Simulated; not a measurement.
# Geometry relaxation of Al17FeN18 (charge −1) (part 1 of 3)

Al17FeN18 (defect cell, 36 atoms in the cell, total charge −1), computed with DFT PBE, scalar-relativistic, plane waves, PAW, spin-polarised.

The structure derives from a Materials Project entry. It belongs to a series of runs on one base structure; here: Fe on a Al site (b), charge -1, atoms relaxed at the host's cell, started again with a moment of 2 μB. Figures and captions count atoms from 1; the log counts them from 0 in places.

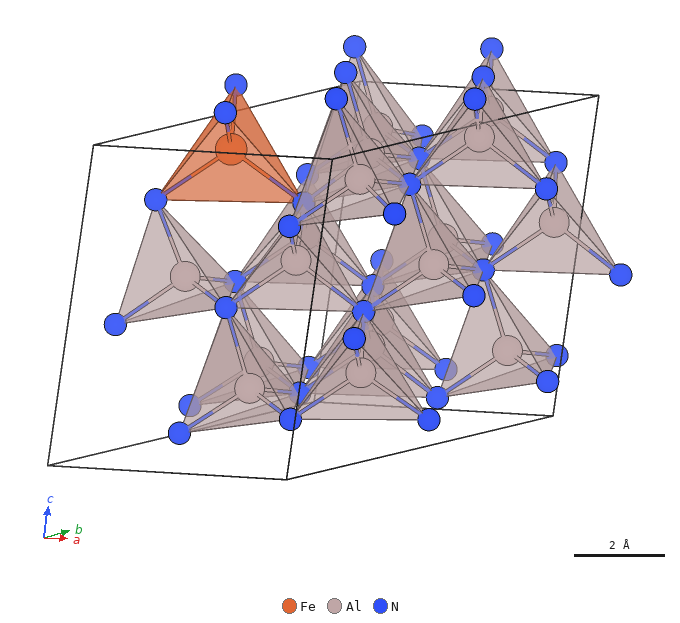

**Figure 1.** The starting structure (polyhedral view of the cell of the calculation, seen at an oblique angle; polyhedra are completed across the faces of the cell).

**Key numbers**

| quantity | value |
| --- | --- |
| outcome | converged |
| electrons treated | 158 |
| free energy | −20566.0750 eV |
| Fermi energy | 10.181 eV |
| gap on the k-point mesh | 0.16 eV |
| net moment of the cell | 4.00 μB |
| integrated absolute moment | 4.03 μB |
| final volume | 383.23 Å³ |
| largest force (length of the vector) at the end | 0.001 eV/Å |
| hardware | 4 threads of AMD EPYC (Zen 5), 32 GiB of memory available, shared host |
| wall time | 46 s (CPU time 3 min) |
| peak memory | 1.9 GiB |

**Remarks**

Semilocal DFT without U tends to delocalise the d electrons of such compounds and to underestimate the gap.

**Input file**
```yaml
crystal:
  lattice:
    - [4.6953126305, -2.7108400111, -5.0180433215]
    - [-4.6953126305, -2.7108400111, -5.0180433215]
    - [0.0, 5.4216800223, -5.0180433215]
  atoms:
    - { symbol: Fe, position: [0.2787065508, 0.276422556, 0.9439759963], spin: 2.0 }
    - { symbol: Al, position: [0.9464821625, 0.2795783415, 0.2757271465] }
    - { symbol: Al, position: [0.6112993218, 0.9449339378, 0.9447892211] }
    - { symbol: Al, position: [0.6104389254, 0.2795780211, 0.6117702105] }
    - { symbol: Al, position: [0.2794990522, 0.944934659, 0.2765894932] }
    - { symbol: Al, position: [0.9456466362, 0.609969223, 0.9451599977] }
    - { symbol: Al, position: [0.9470404577, 0.9465766042, 0.6123287609] }
    - { symbol: Al, position: [0.6130867651, 0.6119533511, 0.2783780184] }
    - { symbol: Al, position: [0.2798696524, 0.6099733304, 0.6109334131] }
    - { symbol: Al, position: [0.890901937, 0.2206594135, 0.8884387026] }
    - { symbol: Al, position: [0.5563307436, 0.2213663371, 0.2216219617] }
    - { symbol: Al, position: [0.22252321, 0.8868039639, 0.8878141604] }
    - { symbol: Al, position: [0.2231496708, 0.2206611819, 0.5561918478] }
    - { symbol: Al, position: [0.8905000671, 0.8892662705, 0.2213600027] }
    - { symbol: Al, position: [0.5572922976, 0.5553145745, 0.8880213136] }
    - { symbol: Al, position: [0.5560702718, 0.8892657512, 0.5557922151] }
    - { symbol: Al, position: [0.2227295933, 0.5553150849, 0.2225837176] }
    - { symbol: Al, position: [0.8906139068, 0.5548097915, 0.5559064065] }
    - { symbol: "N", position: [0.1427898786, 0.1386315783, 0.8080779698] }
    - { symbol: "N", position: [0.8189261634, 0.1512335215, 0.1505314019] }
    - { symbol: "N", position: [0.4853048123, 0.8176047421, 0.8176100893] }
    - { symbol: "N", position: [0.4852417468, 0.1512316737, 0.4842154899] }
    - { symbol: "N", position: [0.1523185831, 0.817605489, 0.1505955129] }
    - { symbol: "N", position: [0.8196109517, 0.4831370071, 0.8177103049] }
    - { symbol: "N", position: [0.8187792523, 0.8175509426, 0.4840692782] }
    - { symbol: "N", position: [0.4860310907, 0.4846442922, 0.1513224156] }
    - { symbol: "N", position: [0.1524172262, 0.4831387803, 0.4849010939] }
    - { symbol: "N", position: [0.0861125217, 0.4393970585, 0.1037185955] }
    - { symbol: "N", position: [0.763424818, 0.4280546514, 0.4287138885] }
    - { symbol: "N", position: [0.4382800471, 0.084132993, 0.1035713174] }
    - { symbol: "N", position: [0.4384281315, 0.4393991088, 0.7513970106] }
    - { symbol: "N", position: [0.0957648281, 0.095219506, 0.4255157853] }
    - { symbol: "N", position: [0.7631374989, 0.7625094015, 0.0941431232] }
    - { symbol: "N", position: [0.7602259733, 0.0952188597, 0.7610541734] }
    - { symbol: "N", position: [0.4288544429, 0.7625105414, 0.4284267405] }
    - { symbol: "N", position: [0.0953732518, 0.7589965649, 0.7606631483] }
  host:
    lattice:
      - [3.1302084203, 0.0, 0.0]
      - [-1.5651042102, 2.7108400111, 0.0]
      - [0.0, 0.0, 5.0180433215]
    atoms:
      - { symbol: Al, position: [0.6666666667, 0.3333333333, 0.4992342258] }
      - { symbol: Al, position: [0.3333333333, 0.6666666667, 0.9992342258] }
      - { symbol: "N", position: [0.6666666667, 0.3333333333, 0.8807657742] }
      - { symbol: "N", position: [0.3333333333, 0.6666666667, 0.3807657742] }
total_charge: -1
basis:
  ecutwfc: 420
  xc_grid: 2
kpoints:
  mp_grid: { grid: [3, 3, 3], shift: [0.0, 0.0, 0.0] }
hamiltonian:
  xc: pbe
scf:
  occupations: { method: gaussian, width: 0.01 }
output:
  forces: true
  stress: false
  eigenvalues: true
  populations: true
  charged_corrections:
    defect_position: [0.27803304, 0.27803304, 0.9446997]
    epsilon: [[8.2949, 0.0, 0.0], [0.0, 8.2949, 0.0], [0.0, 0.0, 9.8367]]
  write_density: true
  write_potential: true
  elf: true
  volumetric_format: npy
magnetization:
  spin_polarized: true
relax:
  adjacent_minimum: "off"
  f_tol: 0.025
  max_steps: 45
```

Launched with:
```bash
dft run input.yaml --threads 4 --pin off --max-ram 8192MiB --backend cpu --events-out ev --progress --plain --runs-dir out
```

**Output**
```
Warning: at least one further symmetry operation maps every atom of the structure, as the run holds it, onto an atom to within 2.82e-5 (fractional), and is not used: no operation is sought that the atoms, as the run holds them, miss by more than 2.00e-5, twice crystal.symmetry.tolerance (1.0e-5). The run uses 1 unitary operations. The run imposes no operation that its atoms and lattice do not hold. Figures that only the operations left out would make equal are not made equal, and some can differ by far more than the structure misses those operations by: interpolated phonon frequencies and what the tetrahedron methods give by atom among them (crystal.symmetry.tolerance lists what is known). If the more symmetric structure is meant (of a frozen-density pass: in the run whose state it reads), write the positions to more decimals or symmetrise them. If the atoms are displaced on purpose, the operation is rightly left out
Engine: dft, x86_64-unknown-linux-gnu
Pseudopotentials: kind: paw
Pseudopotential: Fe, paw, valence charge 16, recommended cutoff 420 eV (normal), Fe.paw
Pseudopotential: Al, paw, valence charge 3, recommended cutoff 420 eV (normal), Al.paw
Pseudopotential: N, paw, valence charge 5, recommended cutoff 420 eV (normal), N.paw
Functional definition: PBE
  parameter kappa = 0.804
  parameter beta = 0.06672455060314922
  exchange = pbe_x(kappa = kappa, mu = beta*pi^2/3)
  correlation = pbe_c(beta = beta)
Crystal: 36 atoms, lattice volume = 383.225 Å³
Basis set: ecut = 420 eV, 7511 PW (Γ), exchange–correlation on 100×100×100 points (8 copies of the dense FFT grid, shifted against one another)
Bands: 116, of which v1, the nominal top of the filled ones, is band 79 counted from 1 (78 counted from 0)
Symmetry: 1 space group operations
Space group: P1 (ITA 1), of the structure as read, at distance tolerance 7.3e-5 Å
Magnetic group: BNS 1.1 (UNI 1), of the structure as read, at distance tolerance 7.3e-5 Å
k-points: 14 of 27 (time reversal used)
Non-local potential: Fe, projectors of the file, l = 0: 3, l = 1: 2, l = 2: 3, l = 3: 1
Non-local potential: Al, projectors of the file, l = 0: 2, l = 1: 2, l = 2: 1
Non-local potential: N, projectors of the file, l = 0: 2, l = 1: 2, l = 2: 1
PAW form: soft (Blöchl's): semilocal exchange-correlation on the pseudo side does not see the compensation charge
PAW one-centre angular grid: Fe, 590 points (default); XC on 64 Gauss nodes
PAW one-centre angular grid: Al, 110 points (default); XC on 64 Gauss nodes
PAW one-centre angular grid: N, 110 points (default); XC on 64 Gauss nodes
Initial density: superposition of atomic densities (chi_scale 0.1, normalization cell, long waves kept (reshape's long-wave potential 0.26 eV rms))
Starting moments: Σ|m| = 2 μB on 1 of 36 sites
Initial wavefunctions: pseudopotential atomic-orbital guess
Functional: x = pbe(κ = 0.804, μ = 0.2195149727645171), c = pbe(β = 0.06672455060314922)
SCF iter   1: F=—  HF=-20585.673643 eV  |F-HF|=—  |Δ(HF+E_count)|=         —  Δρ=7.74e-2 (↑7.74e-2 ↓6.14e-2)  dr2=7.86e1  dr2_m=2.54e0  M=3.719 μB ∫|m|=3.721 μB  β_m=0.30  ethr=3.10e-3  ⟨swp⟩=6.1  Hψ=13671  notcnv=0  defer=270
Mixer restart at iter 1: flushing history
preconditioner: auto → Kerker (q_TF=auto, 2.354 Å⁻¹)  [metal: Δε(μ)=0.002 eV  Ē_g=13.424 eV  σ=0.010 eV  W_gap=0.11  n_scr=92 (ndim 8)  ℏωp=23.2 eV  f_vac=0.000  D(μ)=106.96/eV (n_scr^D=2326)]
spin=Collinear: Kerker preconditioning applied to the charge; magnetization (m = ρ↑ − ρ↓) channel mixes plain (no charge-response kernel on spin).
SCF iter   2: F=—  HF=-20572.131465 eV  |F-HF|=—  |Δ(HF+E_count)|=    1.35e1  Δρ=4.58e-2 (↑4.58e-2 ↓3.74e-2)  dr2=2.69e1  dr2_m=1.57e0  M=4.000 μB ∫|m|=4.002 μB  β_m=0.49  ethr=3.10e-3  ⟨swp⟩=2.5  Hψ=6250  notcnv=0  defer=854
SCF iter   3: F=—  HF=-20566.338043 eV  |F-HF|=—  |Δ(HF+E_count)|=    5.79e0  Δρ=1.50e-2 (↑1.50e-2 ↓1.35e-2)  dr2=2.74e0  dr2_m=8.12e-2  M=4.000 μB ∫|m|=4.010 μB  β_m=0.65  ethr=3.10e-3  ⟨swp⟩=2.4  Hψ=5747  notcnv=0  defer=863
SCF iter   4: F=—  HF=-20566.097692 eV  |F-HF|=—  |Δ(HF+E_count)|=   2.40e-1  Δρ=8.24e-3 (↑8.24e-3 ↓7.95e-3)  dr2=7.78e-1  dr2_m=4.02e-3  M=4.000 μB ∫|m|=4.020 μB  β_m=0.58  ethr=1.73e-3  ⟨swp⟩=2.5  Hψ=5054  notcnv=0  defer=878
SCF iter   5: F=—  HF=-20566.033684 eV  |F-HF|=—  |Δ(HF+E_count)|=   6.40e-2  Δρ=2.41e-3 (↑1.85e-3 ↓2.41e-3)  dr2=1.56e-1  dr2_m=3.18e-3  M=4.000 μB ∫|m|=4.022 μB  β_m=0.68  ethr=4.92e-4  ⟨swp⟩=2.4  Hψ=6111  notcnv=0  defer=872
SCF iter   6: F=—  HF=-20566.044844 eV  |F-HF|=—  |Δ(HF+E_count)|=         —  Δρ=1.74e-3 (↑1.15e-3 ↓1.74e-3)  dr2=4.97e-2  dr2_m=1.25e-3  M=4.000 μB ∫|m|=4.024 μB  β_m=0.68  ethr=9.85e-5  ⟨swp⟩=2.0  Hψ=3398  notcnv=0  defer=872
Mixer restart at iter 6: flushing history
SCF iter   7: F=—  HF=-20566.046475 eV  |F-HF|=—  |Δ(HF+E_count)|=   1.63e-3  Δρ=1.16e-3 (↑9.55e-4 ↓1.16e-3)  dr2=2.43e-2  dr2_m=1.31e-3  M=4.000 μB ∫|m|=4.023 μB  β_m=0.84  ethr=3.15e-5  ⟨swp⟩=2.0  Hψ=6046  notcnv=0  defer=872
SCF iter   8: F=—  HF=-20566.044899 eV  |F-HF|=—  |Δ(HF+E_count)|=   1.58e-3  Δρ=1.36e-3 (↑7.98e-4 ↓1.36e-3)  dr2=1.55e-2  dr2_m=1.26e-3  M=4.000 μB ∫|m|=4.023 μB  β_m=0.37  ethr=1.54e-5  ⟨swp⟩=2.1  Hψ=5624  notcnv=0  defer=872
SCF iter   9: F=—  HF=-20566.043380 eV  |F-HF|=—  |Δ(HF+E_count)|=   1.52e-3  Δρ=1.41e-3 (↑2.52e-4 ↓1.41e-3)  dr2=6.99e-3  dr2_m=1.76e-3  M=4.000 μB ∫|m|=4.023 μB  β_m=0.96  ethr=9.83e-6  ⟨swp⟩=2.0  Hψ=5678  notcnv=0  defer=872
SCF iter  10: F=—  HF=-20566.045639 eV  |F-HF|=—  |Δ(HF+E_count)|=   2.26e-3  Δρ=1.74e-3 (↑1.98e-4 ↓1.74e-3)  dr2=4.39e-3  dr2_m=2.69e-3  M=4.000 μB ∫|m|=4.023 μB  β_m=0.55  ethr=4.42e-6  ⟨swp⟩=2.0  Hψ=6020  notcnv=0  defer=872
SCF iter  11: F=-20566.054139 eV  HF=-20566.050451 eV  |F-HF|=3.69e-3  |Δ(HF+E_count)|=   4.81e-3  Δρ=2.17e-3 (↑3.86e-4 ↓2.17e-3)  dr2=5.58e-3  dr2_m=4.28e-3  M=4.000 μB ∫|m|=4.024 μB  β_m=0.31  ethr=2.78e-6  ⟨swp⟩=2.3  Hψ=5633  notcnv=0  defer=872
SCF iter  12: F=-20566.062761 eV  HF=-20566.056748 eV  |F-HF|=6.01e-3  |Δ(HF+E_count)|=   6.30e-3  Δρ=2.62e-3 (↑2.17e-4 ↓2.62e-3)  dr2=7.62e-3  dr2_m=6.22e-3  M=4.000 μB ∫|m|=4.024 μB  β_m=0.43  ethr=2.78e-6  ⟨swp⟩=2.0  Hψ=5911  notcnv=0  defer=872
SCF iter  13: F=-20566.074547 eV  HF=-20566.074125 eV  |F-HF|=4.22e-4  |Δ(HF+E_count)|=   1.74e-2  Δρ=1.10e-3 (↑1.70e-4 ↓1.10e-3)  dr2=2.19e-3  dr2_m=1.06e-3  M=4.000 μB ∫|m|=4.025 μB  β_m=0.81  ethr=2.78e-6  ⟨swp⟩=2.7  Hψ=5671  notcnv=0  defer=872
SCF iter  14: F=-20566.074651 eV  HF=-20566.072922 eV  |F-HF|=1.73e-3  |Δ(HF+E_count)|=   1.20e-3  Δρ=1.38e-3 (↑6.93e-5 ↓1.38e-3)  dr2=2.04e-3  dr2_m=1.72e-3  M=4.000 μB ∫|m|=4.025 μB  β_m=0.47  ethr=1.39e-6  ⟨swp⟩=2.0  Hψ=4641  notcnv=0  defer=872
SCF iter  15: F=-20566.074393 eV  HF=-20566.069030 eV  |F-HF|=5.36e-3  |Δ(HF+E_count)|=   3.89e-3  Δρ=2.19e-3 (↑7.16e-5 ↓2.19e-3)  dr2=3.95e-3  dr2_m=4.39e-3  M=4.000 μB ∫|m|=4.024 μB  β_m=0.68  ethr=1.29e-6  ⟨swp⟩=3.0  Hψ=6773  notcnv=0  defer=875  recentre
SCF iter  16: F=-20566.075029 eV  HF=-20566.074965 eV  |F-HF|=6.41e-5  |Δ(HF+E_count)|=   5.93e-3  Δρ=2.42e-4 (↑2.39e-5 ↓2.42e-4)  dr2=5.67e-5  dr2_m=5.28e-5  M=4.000 μB ∫|m|=4.025 μB  β_m=0.84  ethr=1.29e-6  ⟨swp⟩=2.0  Hψ=5731  notcnv=0  defer=874
SCF iter  17: F=-20566.075040 eV  HF=-20566.075044 eV  |F-HF|=4.73e-6  |Δ(HF+E_count)|=   7.97e-5  Δρ=2.53e-5 (↑1.43e-5 ↓2.53e-5)  dr2=7.56e-6  dr2_m=4.07e-7  M=4.000 μB ∫|m|=4.025 μB  β_m=0.92  ethr=3.59e-8  ⟨swp⟩=2.0  Hψ=5586  notcnv=0  defer=874
SCF iter  18: F=-20566.075039 eV  HF=-20566.075021 eV  |F-HF|=1.80e-5  |Δ(HF+E_count)|=   2.32e-5  Δρ=1.40e-4 (↑6.97e-6 ↓1.40e-4)  dr2=2.00e-5  dr2_m=1.77e-5  M=4.000 μB ∫|m|=4.025 μB  β_m=0.93  ethr=4.79e-9  ⟨swp⟩=2.0  Hψ=5461  notcnv=0  defer=873  recentre
SCF iter  19: F=-20566.075042 eV  HF=-20566.075038 eV  |F-HF|=3.95e-6  |Δ(HF+E_count)|=   1.68e-5  Δρ=6.66e-5 (↑7.16e-6 ↓6.66e-5)  dr2=4.65e-6  dr2_m=4.01e-6  M=4.000 μB ∫|m|=4.025 μB  β_m=0.76  ethr=4.79e-9  ⟨swp⟩=2.5  Hψ=6555  notcnv=0  defer=874
SCF iter  20: F=-20566.075043 eV  HF=-20566.075043 eV  |F-HF|=1.79e-7  |Δ(HF+E_count)|=   5.25e-6  Δρ=8.30e-6 (↑2.75e-6 ↓8.30e-6)  dr2=2.54e-7  dr2_m=5.68e-8  M=4.000 μB ∫|m|=4.025 μB  ethr=2.94e-9  ⟨swp⟩=17.2  Hψ=28275  notcnv=0
at 3 of the mixer's solves, the last at iteration 12, it left a direction of its history that read negative out of its fit and stepped the other way along it
SCF 1 converged in 20 iterations: F = -20566.075043 eV  dr2 = 2.54e-7
  greatest PAW one-centre occupation: 1.004 electrons in one spin orbital (limit 2), on the Fe atom at site 0 (counted from 0), in its partial waves of l = 1
relax step   1: F+E_penalty+E_count = -20566.07504292 eV  Δ(F+E_penalty+E_count) = +0.000e0 eV  max|allowed force component| = 7.683e-4 eV/Å  Δτ_max = 0.0000 Å  (20 SCF iters, dr2 threshold 1.56e-5 eV, accepted)
Initial density: handed on by an earlier stage of this run
Starting moments: Σ|m| = 2 μB on 1 of 36 sites; this step starts from the density that it was given
Initial wavefunctions: those handed on with the density
iter 1 solved again at ethr=1.10e-10 eV; its pass at ethr=3.10e-3 eV (dr2=1.74e-7 eV) is discarded
SCF iter   1: F=—  HF=-20566.075043 eV  |F-HF|=—  |Δ(HF+E_count)|=         —  Δρ=4.76e-6 (↑2.40e-6 ↓4.76e-6)  dr2=1.74e-7  dr2_m=2.04e-8  M=4.000 μB ∫|m|=4.025 μB  β_m=0.65  ethr=1.10e-10  ⟨swp⟩=1.0  Hψ=7728  notcnv=0
preconditioner: auto → Resta (q_TF=auto, 2.354 Å⁻¹)  ε∞=4.4  [insulator: Δε(μ)=0.160 eV  Ē_g=12.581 eV  σ=0.010 eV  W_gap=1.00  n_scr=92 (ndim 8)  ℏωp=23.2 eV  f_vac=0.000  D(μ)=0.00/eV (n_scr^D=0)  ε∞_Penn≈4.4]
spin=Collinear: Resta preconditioning applied to the charge; magnetization (m = ρ↑ − ρ↓) channel mixes plain (no charge-response kernel on spin).
SCF iter   2: F=—  HF=-20566.075043 eV  |F-HF|=—  |Δ(HF+E_count)|=   1.62e-8  Δρ=2.34e-6 (↑1.31e-6 ↓2.34e-6)  dr2=3.90e-8  dr2_m=4.43e-9  M=4.000 μB ∫|m|=4.025 μB  β_m=0.59  ethr=1.10e-10  ⟨swp⟩=2.0  Hψ=5460  notcnv=0
SCF iter   3: F=-20566.075043 eV  HF=-20566.075043 eV  |F-HF|=1.85e-8  |Δ(HF+E_count)|=   1.15e-9  Δρ=4.75e-6 (↑1.13e-6 ↓4.75e-6)  dr2=3.93e-8  dr2_m=1.94e-8  M=4.000 μB ∫|m|=4.025 μB  ethr=2.47e-11  ⟨swp⟩=4.5  Hψ=14905  notcnv=0
SCF 2 converged in 3 iterations: F = -20566.075043 eV  dr2 = 3.93e-8
relax step   2: F+E_penalty+E_count = -20566.07504304 eV  Δ(F+E_penalty+E_count) = -1.172e-7 eV  max|allowed force component| = 6.455e-4 eV/Å  Δτ_max = 0.0000 Å  (3 SCF iters, accepted)
```
